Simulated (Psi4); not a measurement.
# A workflow on C2H4 (ethylene)

Wanted: a structure relaxation (singlet C2H4, M06-2X/6-31G), then the energy (doublet [C2H4]+, UM06-2X/6-31G), then a geometry optimisation (doublet [C2H4]+, UM06-2X/6-31G), then the energy (singlet C2H4, M06-2X/6-31G) of C2H4. 

Program for the calculation: Psi4 1.11.

**The experiment to reproduce.**

From NIST CCCBDB, for the gas: adiabatic ionisation energy 10.51 eV.

The results are compared with them further down.

### Step 1. The system as given

C2H4 has 6 atoms, charge 0, and is taken as a singlet. SMILES: `C=C`. The coordinates come from a PBE0-D4/def2-TZVP relaxation. The run starts from this shape.

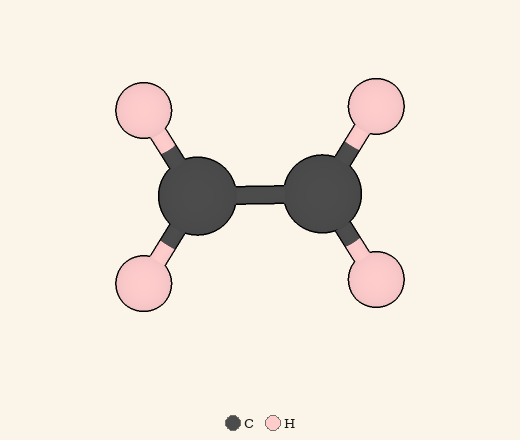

The structure, seen from a chosen angle (carbon dark grey, hydrogen pink).

### Step 2. A geometry optimisation at M06-2X/6-31G (density fitting) (run 1)

Contents of c2h4.xyz:

```xyz
6
C2H4
C     -0.087440    -0.639940    -0.142820
C      0.087490     0.639940     0.142810
H      0.031980    -1.412740     0.608940
H     -0.357440    -0.969100    -1.140500
H     -0.032090     1.412740    -0.608910
H      0.357510     0.969090     1.140480
```

Contents of calc.py:

```python
import psi4

psi4.set_memory(1600000000)
psi4.set_num_threads(1)
psi4.set_output_file('psi4.out', False)

with open('c2h4.xyz') as f:
    atoms = ''.join(f.readlines()[2:])
geom = psi4.geometry('0 1\n' + atoms + '')

psi4.set_options({
    'basis': '6-31G',
})

result = psi4.optimize('m06-2x', molecule=geom)
print(f'total energy {result:.8f} hartree = {result * 27.211386:.5f} eV')
print(geom.to_string(dtype='xyz', units='Angstrom'))
```

Launch:

```bash
$ python calc.py
```

psi4.out:

```text
Psi4 1.11 release

gradient() will perform analytic gradient computation.

   => Loading Basis Set <=

    Name: 6-31G
    Role: ORBITAL
    Keyword: BASIS

         ---------------------------------------------------------
                                   SCF
                              RKS Reference
                        1 Threads,   1525 MiB Core
         ---------------------------------------------------------

  ==> Geometry <==

    Molecular point group: c1
    Full point group: C1

    Geometry (in Angstrom), charge = 0, multiplicity = 1:

       Center              X                  Y                   Z               Mass
    ------------   -----------------  -----------------  -----------------  -----------------
         C           -0.087459966502    -0.639939640464    -0.142816078607    12.000000000000
         C            0.087470033498     0.639940359536     0.142813921393    12.000000000000
         H            0.031960033498    -1.412739640464     0.608943921393     1.007825032230
         H           -0.357459966502    -0.969099640464    -1.140496078607     1.007825032230
         H           -0.032109966502     1.412740359536    -0.608906078607     1.007825032230
         H            0.357490033498     0.969090359536     1.140483921393     1.007825032230

  Running in c1 symmetry.

  Rotational constants: A =      4.90665  B =      1.01487  C =      0.84093 [cm^-1]
  Rotational constants: A = 147097.77485  B =  30424.88957  C =  25210.49117 [MHz]
  Nuclear repulsion =   33.486417439004661

  Charge       = 0
  Multiplicity = 1
  Electrons    = 16
  Nalpha       = 8
  Nbeta        = 8

  ==> Algorithm <==

  SCF Algorithm Type is DF.
  DIIS enabled.
  MOM disabled.
  Fractional occupation disabled.
  Guess Type is SAD.
  Energy threshold   = 1.00e-08
  Density threshold  = 1.00e-08
  Integral threshold = 1.00e-12

  ==> Primary Basis <==

  Basis Set: 6-31G
    Blend: 6-31G
    Number of shells: 18
    Number of basis functions: 26
    Number of Cartesian functions: 26
    Spherical Harmonics?: false
    Max angular momentum: 1

  ==> DFT Potential <==

   => LibXC <=

    Version 7.1.2

   => Composite Functional: M06-2X <=

    Deriv               =              1
    GGA                 =           TRUE
    Meta                =           TRUE

    Exchange Hybrid     =           TRUE
    MP2 Hybrid          =          FALSE

   => Exchange Functionals <=

    1.0000   XC_HYB_MGGA_X_M06_2X

   => Exact (HF) Exchange <=

    0.5400               HF

   => Correlation Functionals <=

    1.0000   XC_MGGA_C_M06_2X

   => LibXC Density Thresholds  <==

    XC_MGGA_C_M06_2X:  1.00E-12
    XC_HYB_MGGA_X_M06_2X:  1.00E-15

   => Molecular Quadrature <=

    Radial Scheme          =       TREUTLER
    Pruning Scheme         =           NONE
    Nuclear Scheme         =       TREUTLER

    Blocking Scheme        =         OCTREE
    BS radius alpha        =              1
    Pruning alpha          =              1
    Radial Points          =             75
    Spherical Points       =            302
    Total Points           =         129802
    Total Blocks           =           1044
    Max Points             =            256
    Max Functions          =             26
    Weights Tolerance      =       1.00E-15

   => Loading Basis Set <=

    Name: (6-31G AUX)
    Role: JKFIT
    Keyword: DF_BASIS_SCF

  ==> Integral Setup <==

  DFHelper Memory: AOs need 0.002 GiB; user supplied 0.880 GiB.
  SCF_SUBTYPE=INCORE selected. In-core MEM_DF algorithm will be used.
  Using in-core AOs.

  ==> MemDFJK: Density-Fitted J/K Matrices <==

    J tasked:                   Yes
    K tasked:                   Yes
    wK tasked:                   No
    Memory [MiB]:               901
    Algorithm:                 Core
    Schwarz Cutoff:           1E-12
    Mask sparsity (%):       0.0000
    Fitting Condition:        1E-10

   => Auxiliary Basis Set <=

  Basis Set: (6-31G AUX)
    Blend: CC-PVDZ-JKFIT
    Number of shells: 84
    Number of basis functions: 262
    Number of Cartesian functions: 262
    Spherical Harmonics?: false
    Max angular momentum: 3

  Cached 100.0% of DFT collocation blocks in 0.237 [GiB].

  Minimum eigenvalue in the overlap matrix is 9.2174382665E-03.
  Reciprocal condition number of the overlap matrix is 2.1002446647E-03.
    Using symmetric orthogonalization.

  ==> Pre-Iterations <==

  SCF Guess: Superposition of Atomic Densities via on-the-fly atomic UHF (no occupation information).

   -------------------------
    Irrep   Nso     Nmo
   -------------------------
     A         26      26
   -------------------------
    Total      26      26
   -------------------------

  ==> Iterations <==

                           Total Energy        Delta E     RMS |[F,P]|

   @DF-RKS iter SAD:   -77.98943068534813   -7.79894e+01   0.00000e+00
   @DF-RKS iter   1:   -78.42499222033229   -4.35562e-01   1.57595e-02 DIIS/ADIIS
   @DF-RKS iter   2:   -78.47188081523834   -4.68886e-02   1.15307e-02 DIIS/ADIIS
   @DF-RKS iter   3:   -78.52212401524055   -5.02432e-02   3.55223e-04 DIIS/ADIIS
   @DF-RKS iter   4:   -78.52218640666938   -6.23914e-05   2.33601e-05 DIIS
   @DF-RKS iter   5:   -78.52218666663245   -2.59963e-07   1.22242e-06 DIIS
   @DF-RKS iter   6:   -78.52218666786040   -1.22795e-09   1.85221e-07 DIIS
   @DF-RKS iter   7:   -78.52218666786032    7.10543e-14   1.94741e-07 DIIS
   @DF-RKS iter   8:   -78.52218666787371   -1.33866e-11   2.61968e-09 DIIS
  Energy and wave function converged.

  ==> Post-Iterations <==

   Electrons on quadrature grid:
      Ntotal   =   16.0000002010 ; deviation = 2.010e-07

[... 18 lines left out ...]
    Final Occupation by Irrep:
[... 9 lines left out ...]
    Nuclear Repulsion Energy =             33.4864174390046614
[... 1 line left out ...]
    Two-Electron Energy =                  64.3600702100444835
[... 1 line left out ...]
    Empirical Dispersion Energy =           0.0000000000000000
[... 1 line left out ...]
    Total Energy =                        -78.5221866678737115
[... 15 lines left out ...]
 Dipole Y            :          0.0000121           -0.0000080            0.0000041
[... 75 lines left out ...]
    Weights Tolerance      =       1.00E-15
[... 51 lines left out ...]
	Measures of convergence in internal coordinates in au.
[... 6 lines left out ...]
	  Convergence Criteria     1.00e-06 *    3.00e-04 *             o    1.20e-03 *             o~
[... 123 lines left out ...]
                           Total Energy        Delta E     RMS |[F,P]|
[... 2 lines left out ...]
   @DF-RKS iter   1:   -78.52228131129584   -6.38261e-03   1.22570e-04 DIIS/ADIIS
[... 1 line left out ...]
   @DF-RKS iter   3:   -78.52228791244673   -2.90506e-06   2.38423e-06 DIIS
[... 1 line left out ...]
   @DF-RKS iter   5:   -78.52228791469946   -5.66018e-11   1.14039e-07 DIIS
[... 1 line left out ...]
   @DF-RKS iter   7:   -78.52228791470415   -5.96856e-13   7.48733e-10 DIIS
[... 7 lines left out ...]
    Final Occupation by Irrep:
[... 9 lines left out ...]
    Nuclear Repulsion Energy =             33.3397386743245860
[... 1 line left out ...]
    Two-Electron Energy =                  64.2156810186445313
[... 1 line left out ...]
    Empirical Dispersion Energy =           0.0000000000000000
[... 1 line left out ...]
    Total Energy =                        -78.5222879147041510
[... 15 lines left out ...]
 Dipole Y            :          0.0000080           -0.0000115           -0.0000035
[... 44 lines left out ...]
    Weights Tolerance      =       1.00E-15
[... 51 lines left out ...]
	Measures of convergence in internal coordinates in au.
[... 6 lines left out ...]
	  Convergence Criteria     1.00e-06 *    3.00e-04 *             o    1.20e-03 *             o
[... 92 lines left out ...]
                           Total Energy        Delta E     RMS |[F,P]|
[... 2 lines left out ...]
   @DF-RKS iter   1:   -78.52229098847644    1.00557e-03   1.92112e-05 DIIS
[... 1 line left out ...]
   @DF-RKS iter   3:   -78.52229114945959   -7.23129e-08   3.53597e-07 DIIS
[... 1 line left out ...]
   @DF-RKS iter   5:   -78.52229114950947   -1.30740e-12   3.40636e-09 DIIS
[... 25 lines left out ...]
    Final Occupation by Irrep:
[... 4 lines left out ...]

  @DF-RKS Final Energy:   -78.52229114950947

   => Energetics <=

    Nuclear Repulsion Energy =             33.3618274632035181
    One-Electron Energy =                -170.2070846268304081
    Two-Electron Energy =                  64.2374072027471925
    DFT Exchange-Correlation Energy =      -5.9144411886297759
    Empirical Dispersion Energy =           0.0000000000000000
    VV10 Nonlocal Energy =                  0.0000000000000000
    Total Energy =                        -78.5222911495094706

Computation Completed

Properties will be evaluated at   0.000000,   0.000000,   0.000000 [a0]

Properties computed using the SCF density matrix

 Multipole Moments:

 ------------------------------------------------------------------------------------
     Multipole            Electronic (a.u.)      Nuclear  (a.u.)        Total (a.u.)
 ------------------------------------------------------------------------------------

 L = 1.  Multiply by 2.5417464519 to convert [e a0] to [Debye]
 Dipole X            :          0.0000304           -0.0000495           -0.0000191
 Dipole Y            :         -0.0000008            0.0000023            0.0000016
 Dipole Z            :         -0.0000069            0.0000116            0.0000047
 Magnitude           :                                                    0.0000197

 ------------------------------------------------------------------------------------

	total time  =          2 seconds =       0.03 minutes

         ------------------------------------------------------------
                                   SCF GRAD
         ------------------------------------------------------------

  ==> Geometry <==

    Molecular point group: c1
    Full point group: C1

    Geometry (in Angstrom), charge = 0, multiplicity = 1:

       Center              X                  Y                   Z               Mass
    ------------   -----------------  -----------------  -----------------  -----------------
         C           -0.088009777772    -0.644088747327    -0.143743343206    12.000000000000
         C            0.088014216161     0.644088538268     0.143742306068    12.000000000000
         H            0.030714020258    -1.419353030274     0.605815166134     1.007825032230
         H           -0.358105684641    -0.976493440786    -1.140499662737     1.007825032230
         H           -0.030740551530     1.419354397735    -0.605809586557     1.007825032230
         H            0.358079368769     0.976494562551     1.140506432177     1.007825032230

  Nuclear repulsion =   33.361827463203518

   => Molecular Quadrature <=

    Radial Scheme          =       TREUTLER
    Pruning Scheme         =           NONE
    Nuclear Scheme         =       TREUTLER

    Blocking Scheme        =         OCTREE
    BS radius alpha        =              1
    Pruning alpha          =              1
    Radial Points          =             75
    Spherical Points       =            302
    Total Points           =         129814
    Total Blocks           =           1040
    Max Points             =            255
    Max Functions          =             26
    Weights Tolerance      =       1.00E-15

  -Total Gradient:
     Atom            X                  Y                   Z
    ------   -----------------  -----------------  -----------------
       1       -0.000008859017    -0.000067654389    -0.000015284691
       2        0.000012853601     0.000067635960     0.000014404411
       3        0.000000573419     0.000006007225     0.000002789089
       4        0.000000025352     0.000006631415     0.000000336207
       5       -0.000002580241    -0.000005974132    -0.000002439562
       6       -0.000001997188    -0.000006647128     0.000000190787

	total time  =          0 seconds =       0.00 minutes

    			-----------------------------------------

    			 OPTKING 3.0: for geometry optimizations

    			        with contributions from

    			-----------------------------------------

	                            ===> Fragment 1 <==

	 Z (Atomic Numbers)          Masses                          Geom
	       6.000000            12.000000         -0.16631438 -1.21715133 -0.27163555
	       6.000000            12.000000          0.16632276  1.21715094  0.27163359
	       1.000000             1.007825          0.05804109 -2.68218850  1.14482475
	       1.000000             1.007825         -0.67672167 -1.84530517 -2.15523201
	       1.000000             1.007825         -0.05809122  2.68219109 -1.14481420
	       1.000000             1.007825          0.67667194  1.84530729  2.15524480

	 - Coordinate -           - BOHR/RAD -       - ANG/DEG -
	 R(1,2)           =         2.516270           1.331553
	 R(1,3)           =         2.050129           1.084882
	 R(1,4)           =         2.050129           1.084881
[... 11 lines of this table left out ...]
	 D(4,1,2,6)       =        -3.141627        -180.001973

	        --- Internal Coordinate Step in ANG or DEG, aJ/ANG or AJ/DEG ---
	-------------------------------------------------------------------------------
	           Coordinate      Previous         Force          Change          New
	           ----------      --------        ------          ------        ------
	               R(1,2)       1.33155       -0.00047       -0.00004       1.33151
	               R(1,3)       1.08488        0.00002        0.00000       1.08489
	               R(1,4)       1.08488        0.00002        0.00000       1.08489
[... 11 lines of this table left out ...]
	           D(4,1,2,6)    -180.00197        0.00000        0.00359    -179.99838
	-------------------------------------------------------------------------------

	                                 ==> Convergence Check <==

	Measures of convergence in internal coordinates in au.

	Criteria marked as inactive (o), active & met (*), and active & unmet ( ).

	----------------------------------------------------------------------------------------------
	   Step    Total Energy     Delta E     Max Force     RMS Force      Max Disp      RMS Disp
	----------------------------------------------------------------------------------------------
	  Convergence Criteria     1.00e-06 *    3.00e-04 *             o    1.20e-03 *             o
	----------------------------------------------------------------------------------------------
	     3     -78.52229115   -3.23e-06      5.69e-05 *    1.53e-05 o    8.14e-05 *    4.24e-05 o  ~
	----------------------------------------------------------------------------------------------

Next Geometry in Ang
	Fragment 1 (Ang)

	    C  -0.0880183090  -0.6440672215  -0.1437359140
	    C   0.0879853711   0.6440696158   0.1437438448
	    H   0.0307177898  -1.4193569335   0.6057995697
	    H  -0.3580964657  -0.9765035564  -1.1404904916
	    H  -0.0307254714   1.4193569014  -0.6057980685
	    H   0.3580886765   0.9765034744   1.1404923715

    Final optimized geometry and variables:
    Molecular point group: c1
    Full point group: C1

    Geometry (in Angstrom), charge = 0, multiplicity = 1:

    C           -0.088009777772    -0.644088747327    -0.143743343206
    C            0.088014216161     0.644088538268     0.143742306068
    H            0.030714020258    -1.419353030274     0.605815166134
    H           -0.358105684641    -0.976493440786    -1.140499662737
    H           -0.030740551530     1.419354397735    -0.605809586557
    H            0.358079368769     0.976494562551     1.140506432177

[set-up sections that repeat, and orbital energies of the middle runs, are left out above]
```

Standard output:

```text
Optimizer: Optimization complete!
total energy -78.52229115 hartree = -2136.70037 eV
6
0 1 C2H4
C                    -0.088009777772    -0.644088747327    -0.143743343206
C                     0.088014216161     0.644088538268     0.143742306068
H                     0.030714020258    -1.419353030274     0.605815166134
H                    -0.358105684641    -0.976493440786    -1.140499662737
H                    -0.030740551530     1.419354397735    -0.605809586557
H                     0.358079368769     0.976494562551     1.140506432177
```

Run time: 11 s. Hardware: 1 thread of Intel Xeon at 2.60GHz (Ice Lake), shared host; peak memory 0.48 GiB.

Steps, from the record of the run:

| step | energy from the first frame kept (eV) | largest force (eV/Å) |
| --- | --- | --- |
| 0 | 0.0000 | 0.5207 |
| 1 | -0.0028 | 0.0945 |
| 2 | -0.0028 | 0.0036 |

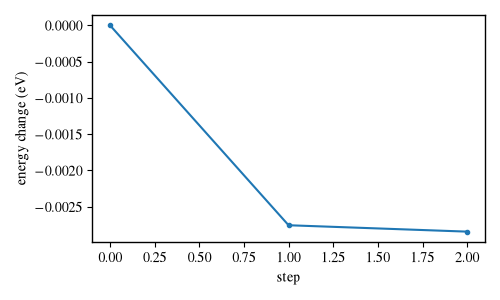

Energy along the run.

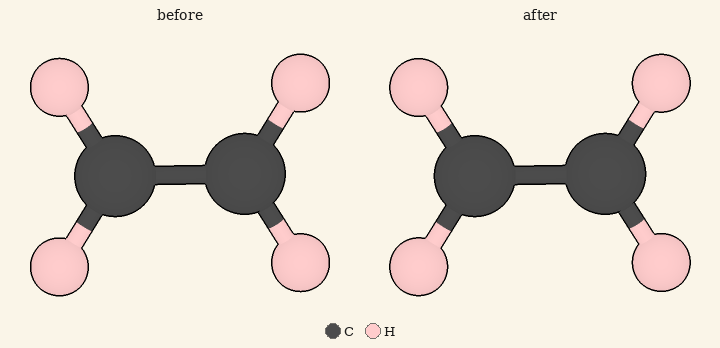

Before and after, at one scale.

After the run. Bond lengths: C1–C2 1.332 Å, C1–H3 1.085 Å, C1–H4 1.085 Å, C2–H5 1.085 Å, C2–H6 1.085 Å. Angles: C1–C2–H5 121.8°, C1–C2–H6 121.8°, C2–C1–H3 121.8°, C2–C1–H4 121.8°, H5–C2–H6 116.3°, H3–C1–H4 116.3°.

### Step 3. The doublet cation: a single-point energy at UM06-2X/6-31G (density fitting) (run 2)

Contents of input.in:

```
memory 1600 mb

molecule {
  1 2
  C
  C 1 r2
  H 1 r3 2 a3
  H 1 r4 3 a4 2 d4
  H 2 r5 1 a5 3 d5
  H 2 r6 5 a6 1 d6

  r2 = 1.331552
  r3 = 1.084881
  a3 = 121.84969
  r4 = 1.084882
  a4 = 116.30064
  d4 = -179.9992
  r5 = 1.084882
  a5 = 121.84962
  d5 = -179.99804
  r6 = 1.084882
  a6 = 116.3008
  d6 = -179.99706
  units angstrom
  symmetry c1
}

set {
  basis 6-31G
  reference uks
}

e, wfn = energy('m06-2x', return_wfn=True)
```

Launch:

```bash
$ psi4 -i input.in -o input.out -n 1
```

input.out (excerpt; [...] marks lines left out):

```text
[...]
  Running in c1 symmetry.
[...]
  Nuclear repulsion =   33.361836304883724
[...]
  Multiplicity = 2
[...]
  Nalpha       = 8
  Nbeta        = 7
[...]
    Number of basis functions: 26
[...]
   @DF-UKS iter   1:   -78.12731182373599   -1.50327e-01   5.19618e-03 ADIIS/DIIS
[...]
   @DF-UKS iter   6:   -78.13807726539132   -6.32292e-08   6.72333e-07 DIIS
[...]
   @S^2 Observed:                7.518265289E-01
[...]
    Orbital Energies [Eh]
    ---------------------
    Alpha Occupied:
       1A    -10.898732     2A    -10.897626     3A     -1.217533
       4A     -0.975266     5A     -0.861378     6A     -0.815931
       7A     -0.718376     8A     -0.687219
    Alpha Virtual:
       9A     -0.276337    10A     -0.076838    11A     -0.066847
      12A     -0.039048    13A      0.050170    14A      0.099571
      15A      0.248399    16A      0.294968    17A      0.338720
      18A      0.390907    19A      0.448224    20A      0.474055
      21A      0.643929    22A      0.705596    23A      0.745695
      24A      0.755363    25A      0.859710    26A      1.029618
[...]
  @DF-UKS Final Energy:   -78.13807726539132
   => Energetics <=
    Nuclear Repulsion Energy =             33.3618363048837239
    One-Electron Energy =                -164.8938285728712572
    Two-Electron Energy =                  59.1465280845777954
    DFT Exchange-Correlation Energy =      -5.7526130819815773
    Empirical Dispersion Energy =           0.0000000000000000
    VV10 Nonlocal Energy =                  0.0000000000000000
    Total Energy =                        -78.1380772653913169
  UHF NO Occupations:
  HONO-2 :    6  A 1.9997469
  HONO-1 :    7  A 1.9997056
[...]
 Multipole Moments:
 ------------------------------------------------------------------------------------
     Multipole            Electronic (a.u.)      Nuclear  (a.u.)        Total (a.u.)
 ------------------------------------------------------------------------------------
 L = 1.  Multiply by 2.5417464519 to convert [e a0] to [Debye]
 Dipole X            :         -0.0000381            0.0000510            0.0000129
 Dipole Y            :          0.0000004           -0.0000005           -0.0000002
 Dipole Z            :          0.0000013           -0.0000016           -0.0000003
 Magnitude           :                                                    0.0000129
[...]
```

Run time: 4.8 s. Hardware: 1 thread of Intel Xeon at 2.60GHz (Ice Lake), shared host; peak memory 0.45 GiB.

[end of part 1 of 2]
